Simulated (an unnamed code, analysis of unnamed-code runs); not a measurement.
# Charge state +1 of V_S (F centre) in MgS (Fm-3m), part 2 of 2

Aim: the structure, spin and electronic states of V_S (F centre) in MgS (Fm-3m) with charge +1. The model is a cell of 54 host atoms with 1 S taken out.

unnamed code; plane-wave PAW DFT, PBEsol; relaxation and single points of a defect supercell at fixed charge in a uniform background.

So far: The structure; Relaxing the atoms, PBEsol.

## Step 3: Single point on the relaxed structure

Level of this step: plane-wave PAW DFT, PBEsol; single point of a charged defect supercell on the structure relaxed with PBEsol (unnamed code).

Defect states can disperse in a cell of this size, so the energy is taken again at a 2×2×2 shifted mesh, on the relaxed structure. This run also reports how far each state near the gap is spread, and the spin density at the nuclei.

The sampling is now a 2×2×2 shifted mesh.

The input, qp1_M1.point/input.yaml:

```yaml
crystal:
  checkpoint: "../qp1_M1.relax_smeared.run"
  host: checkpoint
total_charge: 1
basis:
  ecutwfc: 420
  xc_grid: 2
hamiltonian:
  xc: pbesol
kpoints:
  mp_grid: { grid: [2, 2, 2], shift: [0.5, 0.5, 0.5] }
magnetization:
  spin_polarized: true
  initial_magnetization: 1
  spin_locking: { lock_magnetization: hard }
scf:
  occupations: { method: fermi_dirac, width: 0.01 }
  max_iter: 100
output:
  forces: true
  eigenvalues: true
  charged_corrections:
    epsilon: 5.53
    static_epsilon: 14.81
    defect_position: [0.5, 0.5, 0.5]
  eigenstates: { localisation: true }
  populations: true
  efg: {}
  band_densities: [{ bands: [v1, v1] }, { bands: [c1, c1] }]
  write_density: true
  write_potential: true
  volumetric_format: npy
  elf: true
checkpoint:
  read: "../qp1_M1.relax_smeared.run"
  write: "../qp1_M1.point.run"
  compress: false
  write_wavefunctions: false
  write_every: 100000
```

Launch:

```
$ dft run input.yaml --threads 4 --pin off --max-ram 7536MiB --backend cpu --events-out ev --progress --plain --runs-dir out
```

Numbers of over 12 decimals in the logs are rounded to 6 here.

Output:

```text
[...]
crystal.checkpoint: the structure is that of <dir>, a `relax` run, at its step 4: its result, under pbesol at a charge of 1 e; 53 atoms read, 0 with a starting moment; crystal.structure_sha256 for this input is
[...]
Crystal: 53 atoms, lattice volume = 939.271 Å³
Basis set: ecut = 420 eV, 18197 PW (Γ), exchange–correlation on 150×150×150 points (8 copies of the dense FFT grid, shifted against one another)
Bands: 266, of which v1, the nominal top of the filled ones, is band 213 counted from 1 (212 counted from 0)
Symmetry: 1 space group operations
[...]
k-points: 4 of 8 (time reversal used)
[...]
Starting moments: Σ|m| = 1 μB on 53 of 53 sites; this step starts from the density that it was given
[...]
SCF iter   7: F=-74716.798199 eV  HF=-74716.798199 eV  |F-HF|=7.74e-9  |Δ(HF+E_count)|=   1.98e-8  Δρ=4.33e-7 (↑4.14e-7 ↓4.33e-7)  dr2=1.33e-8  dr2_m=3.70e-11  M=1.000 μB ∫|m|=1.021 μB  ethr=2.35e-11  ⟨swp⟩=16.1  Hψ=16218  notcnv=0
SCF 1 converged in 7 iterations: F = -74716.798199 eV  dr2 = 1.33e-8
[...]
SCF converged after 7 iterations
Stability checked in part: among states of this total moment the steps that led to this state did not find it unstable. No probe was made; neither looks for a lower state of another moment (fixed_total_moment; see scf.lower_state_search)
Magnetization: 1.0000 μB (213.0000 up, 212.0000 down)
Absolute magnetization: 1.0202 μB (∫|ρ↑−ρ↓|, with the PAW one-centre terms)
[...]
Per-site moments (μB) at R_I (Å): [(-3.935247052102147e-5, 1.058537), (0.000110228, 1.067142), (0.00167764, 1.066951), [... 50 left out ...]
Free energy (F): -74716.798199 eV
[...]
Internal energy: -74716.798199 eV  (E = F + TS)
E sigma→0 (E₀):  -74716.798199 eV
Fermi energy:    8.184073 (↑ 8.650616, ↓ 7.311520) eV
[...]
--- Forces (eV/Å), atoms counted from 1 ---
  atom   1  Mg     0.00103511     0.00056357     0.00113475
  atom   2  S     -0.00357205    -0.00510143    -0.00141735
  [... 25 atoms left out ...]
  atom  28  Mg    -0.00236513    -0.00298954     0.05435471
  atom  29  S      0.01310011     0.01935835     0.00511823
  [... 2 atoms left out ...]
  atom  32  Mg    -0.00426488     0.05508204    -0.00171612
  [... 1 atom left out ...]
  atom  34  Mg    -0.05428970     0.00047755     0.00072436
  [... 4 atoms left out ...]
  atom  39  S     -0.01729654     0.01111306     0.00306105
  [... 3 atoms left out ...]
  atom  43  S     -0.01473694    -0.00028352     0.01958211
  atom  44  Mg     0.05536710    -0.00120559    -0.00351089
  atom  45  S      0.00247286     0.01415424     0.01789847
  atom  46  Mg     0.00117161    -0.05600447    -0.00231888
  [... 3 atoms left out ...]
  atom  50  Mg     0.00160369     0.00198979    -0.05615803
  [... 3 atoms left out ...]
  max |Σ_I F_I| component: 3.10e-7 eV/Å
--- PAW observables at the nuclei: V_zz in 10²¹ V/m², potentials from the cell's mean, atoms counted from 1 ---
  [... 54 lines on atoms farther from the defect left out ...]
  atom  28  Mg V_zz =    +0.835165   η = 0.0169   by run symmetry: allowed
            electrostatic potential = -1100.639426 V   contact ρ = 7762.449078 e/Å³   contact ρ_s (e/Å³): all electrons +0.226909, valence +0.224703
  atom  29  S  V_zz =    +1.471406   η = 0.4408   by run symmetry: allowed
[...]
atom  32  Mg V_zz =    +0.837974   η = 0.0200   by run symmetry: allowed
[...]
atom  34  Mg V_zz =    +0.839714   η = 0.0424   by run symmetry: allowed
[...]
atom  39  S  V_zz =    +1.383502   η = 0.5335   by run symmetry: allowed
[...]
atom  43  S  V_zz =    +1.381672   η = 0.5290   by run symmetry: allowed
[...]
atom  44  Mg V_zz =    +0.837024   η = 0.0328   by run symmetry: allowed
[...]
atom  45  S  V_zz =    +1.464747   η = 0.4409   by run symmetry: allowed
[...]
atom  46  Mg V_zz =    +0.838069   η = 0.0160   by run symmetry: allowed
[...]
atom  50  Mg V_zz =    +0.839385   η = 0.0167   by run symmetry: allowed
[...]
--- Charged-cell corrections in eV (Makov–Payne, q = +1.000 e, ε = 5.530 of the electrons, 14.810 with the ions) ---
[...]
E_corr1          = +0.383978  (monopole, q²α_M/2εL)
  F Makov-Payne    = n/a  (the rows are of the electrons' constant alone; dft place-levels tells what screens the charge)
[...]
--- Band table (eV; the first three rows and the last of 8) ---
[...]
[... further k-points left out ...]
--- Löwdin populations: 53 sites ---
  site symbol       q [e]    m [muB]
     0     Mg      8.5505     0.0009
     1      S      7.2754     0.0001
  [... 25 atoms left out ...]
    27     Mg      8.6157     0.0660
    28      S      7.2695     0.0117
  [... 2 atoms left out ...]
    31     Mg      8.6155     0.0657
  [... 1 atom left out ...]
    33     Mg      8.6155     0.0658
  [... 4 atoms left out ...]
    38      S      7.2696     0.0125
  [... 3 atoms left out ...]
    42      S      7.2696     0.0125
    43     Mg      8.6155     0.0658
    44      S      7.2695     0.0117
    45     Mg      8.6155     0.0658
  [... 3 atoms left out ...]
    49     Mg      8.6153     0.0656
  [... 3 atoms left out ...]
  spilling = 0.010340 (of n_electrons = 425.000000)
--- Band densities, each state counted as filled ---
  window                                       electrons  max residual (eV)  cut levels
  bands: [v1, v1]                    1.000000 + 1.000000             1.3e-4           0
  bands: [c1, c1]                    1.000000 + 1.000000             2.2e-4           0
```

Wall time 2.2 min (4 threads of Arm Neoverse V2, shared host); peak memory 4.8 GiB; 8.7 min of CPU time.

Under PBEsol at a 2×2×2 shifted mesh the largest force component on this structure is 0.06 eV/Å.

States next to the filling edge at the first k-point, on the run's own zero (eigenstates.tsv). The participation number counts the atoms that a state is spread over, of 53; bands count from 0.

| spin | band | energy (eV) | occupation | participation | largest share on | share |
| --- | --- | --- | --- | --- | --- | --- |
| down | 206 | 5.774 | 1.00 | 23.0 | S20 | 0.09 |
| down | 207 | 5.804 | 1.00 | 28.9 | S16 | 0.05 |
| down | 208 | 5.904 | 1.00 | 30.1 | S2 | 0.05 |
| down | 209 | 5.904 | 1.00 | 30.1 | S2 | 0.05 |
| down | 210 | 6.166 | 1.00 | 29.7 | S35 | 0.05 |
| down | 211 | 6.166 | 1.00 | 29.7 | S4 | 0.05 |
| down | 212 | 8.450 | 0.00 | 15.9 | Mg28 | 0.10 |
| down | 213 | 9.909 | 0.00 | 37.2 | Mg1 | 0.07 |
| down | 214 | 9.925 | 0.00 | 36.5 | Mg42 | 0.06 |
| down | 215 | 9.925 | 0.00 | 36.5 | Mg38 | 0.06 |
| down | 216 | 10.147 | 0.00 | 36.8 | Mg27 | 0.06 |
| up | 207 | 5.798 | 1.00 | 29.0 | S16 | 0.05 |
| up | 208 | 5.898 | 1.00 | 30.3 | S2 | 0.05 |
| up | 209 | 5.898 | 1.00 | 30.3 | S2 | 0.05 |
| up | 210 | 6.160 | 1.00 | 29.5 | S35 | 0.05 |
| up | 211 | 6.160 | 1.00 | 29.5 | S4 | 0.05 |
| up | 212 | 7.585 | 1.00 | 14.3 | Mg28 | 0.10 |
| up | 213 | 9.816 | 0.00 | 34.3 | Mg1 | 0.05 |
| up | 214 | 9.909 | 0.00 | 37.5 | Mg42 | 0.06 |
| up | 215 | 9.909 | 0.00 | 37.5 | Mg38 | 0.06 |
| up | 216 | 10.079 | 0.00 | 34.6 | Mg27 | 0.06 |
| up | 217 | 10.210 | 0.00 | 37.8 | Mg15 | 0.06 |

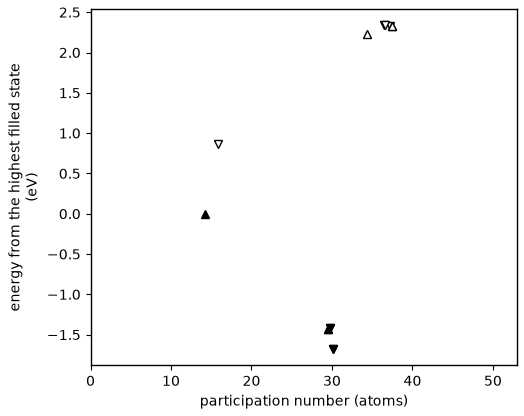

States next to the filling edge at the first k-point: energy against spread. Filled marks are occupied, open marks empty; triangles up and down are the spins.

Under PBEsol at the first k-point of a 2×2×2 shifted mesh, the highest filled state is spin up, spread over 14 of 53 atoms, and the lowest empty one, 0.87 eV above it, is spin down, spread over 16 of 53 atoms.

Löwdin populations of the atoms near the centre, and their excess over far atoms of the same element, which can also hold differences between inequivalent host sites (the log counts sites from 0):

| atom | distance from the centre (Å) | electrons | excess |
| --- | --- | --- | --- |
| Mg46 | 2.70 | 8.615 | 0.057 |
| Mg44 | 2.70 | 8.616 | 0.057 |
| Mg50 | 2.70 | 8.615 | 0.057 |
| Mg28 | 2.70 | 8.616 | 0.057 |
| Mg34 | 2.71 | 8.615 | 0.057 |
| Mg32 | 2.71 | 8.615 | 0.057 |
| S45 | 3.62 | 7.270 | -0.011 |
| S39 | 3.62 | 7.270 | -0.011 |

The atoms' spheres hold 0.24 of the 1 μB, none over 0.02 μB.

Isotropic hyperfine couplings from the contact spin densities (Fermi contact term with core polarisation, no dipolar part), the largest:

| atom | isotope | distance from the centre (Å) | contact spin density (e/Å³) | A (MHz) |
| --- | --- | --- | --- | --- |
| Mg28 | 25Mg | 2.70 | 0.227 | -9.2 |
| Mg44 | 25Mg | 2.70 | 0.226 | -9.2 |
| Mg34 | 25Mg | 2.71 | 0.225 | -9.1 |
| Mg46 | 25Mg | 2.70 | 0.225 | -9.1 |
| Mg32 | 25Mg | 2.71 | 0.225 | -9.1 |
| Mg50 | 25Mg | 2.70 | 0.224 | -9.1 |
| S22 | 33S | 3.62 | 0.134 | 6.8 |
| S29 | 33S | 3.62 | 0.134 | 6.8 |
| S45 | 33S | 3.62 | 0.134 | 6.8 |
| S10 | 33S | 3.63 | 0.134 | 6.8 |

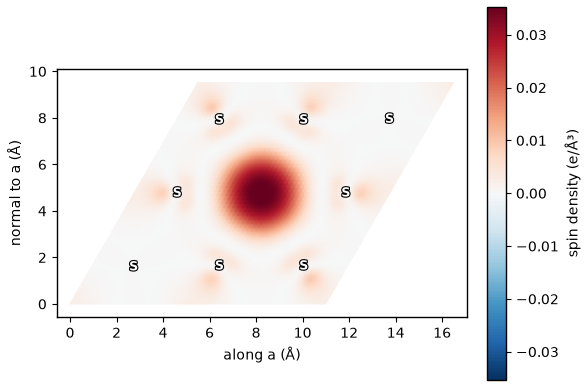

Spin density in the ac plane at fractional y = 0.500, through the centre, with atoms of S within 0.45 Å of it.

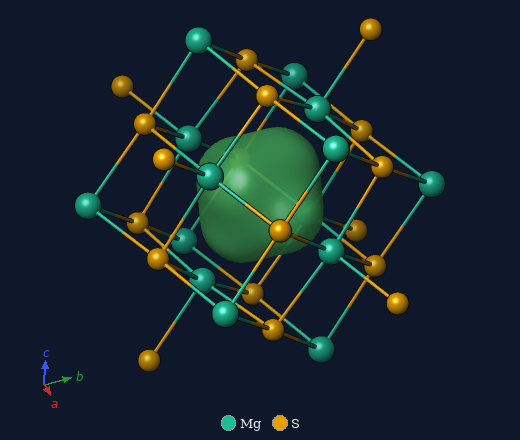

Surface of spin density = 0.014 e/Å³, which holds about 50 % of the integral of its size. Atoms within 5.5 Å of the centre are drawn.

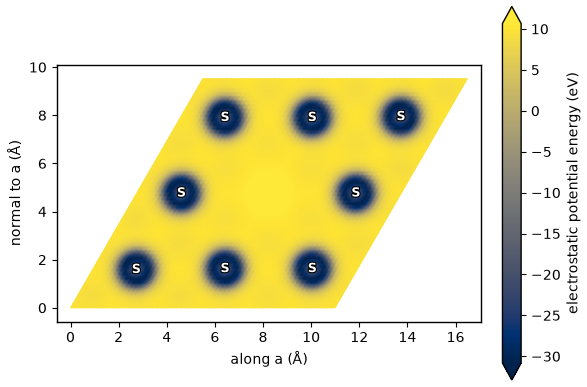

Electrostatic potential energy in the ac plane at fractional y = 0.500, through the centre, with atoms of S within 0.45 Å of it. With pseudopotentials it is smooth inside the atoms' cores, unlike the true potential.

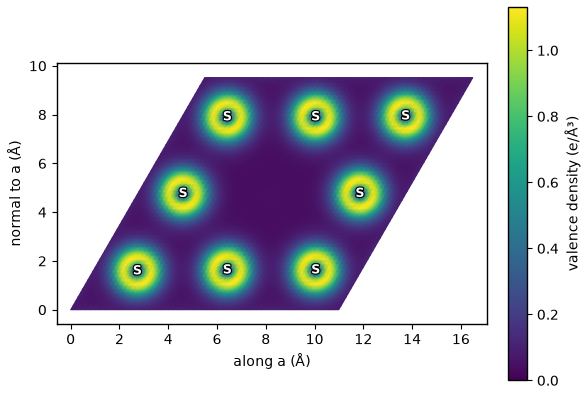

Valence density in the ac plane at fractional y = 0.500, through the centre, with atoms of S within 0.45 Å of it. It is the smooth field of the valence electrons, not physical close to the nuclei.

From the caveats of place-levels on the PBEsol run of this state at a 2×2×2 shifted mesh, each cut to its opening words:

- charge +1 (1 μB): its alignment with the host at atomic sites is doubtful: the cell is too small to show whether the defect's potential has decayed: take a larger one

## Step 4: What came out

```
charge                                                                 : +1
total moment                                                           : 1.00 μB, locked in the input
energy gained in the first finished relaxation of this state as set up : 0.69 eV, from the randomly displaced start
largest displacement from the ideal sites                              : 0.11 Å
atoms nearest to the centre                                            : Mg 2.70, Mg 2.70, Mg 2.70, Mg 2.70, Mg 2.71, Mg 2.71 Å
highest filled state at the first k-point                              : spin up, spread over 14 of 53 atoms
lowest empty state at the first k-point                                : 0.87 eV above it, spin down, spread over 16 of 53 atoms
largest contact hyperfine coupling                                     : -9.2 MHz (25Mg, Mg28)
```

In words: At charge +1 the cell relaxes by 0.69 eV from its start (a figure that depends in part on that start) in its first finished relaxation; after the last one (PBEsol) atoms stand up to 0.11 Å from the ideal sites; at the first k-point the highest filled state is spread over 14 of 53 atoms and the lowest empty one lies 0.87 eV above it. place-levels (PBEsol) holds charge +1 at 1 μB. The energy fell by 0.688 eV from the randomly displaced start; against the sites as typed, Mg50 ends farthest off, by 0.11 Å, once the mean shift is taken out. Against a neutral run at the same places, place-levels reads the difference in charge as narrow (1.01 Å where it is widest against the cell, wide from 1.55 Å); the carrier so read can be that of either run. What this leaves open: PBEsol makes the gap too small and tends to spread out bound carriers.

[Logs are printed without paths, hosts, clocks, repeated set-up lines and the standing remarks that a program may print on its own settings, such as how far it seeks lower states.]

[Hosts, paths, dates, database ids (printed as entryN), source tags and the programs' standing remarks are cut or masked in the printed files.]

[A defect's name tells the site on which it was built; relaxed atoms can leave that site.]

[For some hosts the program warned that the k-mesh of the response run may be too coarse for force constants and the static dielectric constant; such warnings are not shown here.]
